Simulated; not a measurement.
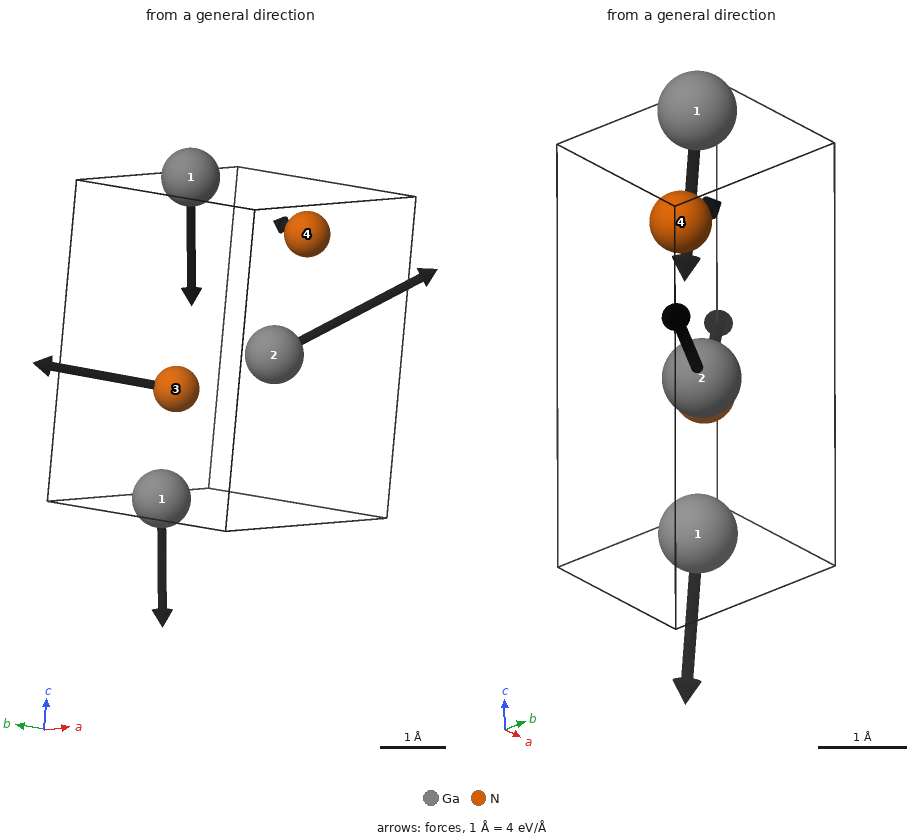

Shown here is a spheres-only view of the crystal, taken from two general directions. The edges of the simulation cell are marked. The arrows are the computed forces on the atoms.

System: GaN. The calculation used DFT r2SCAN, scalar-relativistic, plane waves, PAW, with a basis cut at 500 eV, k-point mesh 12×12×6, Gaussian smearing of 0.05 eV, no spin polarisation.

Would an optimiser stop at this geometry?

No. The atoms still feel forces of up to about 9.8 eV/Å, far above a usual threshold of 0.01 to 0.03 eV/Å.

On which atom is the force largest?

Ga2, about 9.8 eV/Å.

Origin of the cell: a structure as deposited in the Crystallography Open Database. The cell was then strained or its atoms displaced on purpose. It was run through an electronic-structure code as a DFT input.

Run time: the r2SCAN single point behind this (4 atoms in its input) took 22 s of wall time on 2 threads of Intel Xeon 6975P-C (Granite Rapids), with a peak memory of 0.86 GiB. The host was shared with other jobs. The program was a development build.
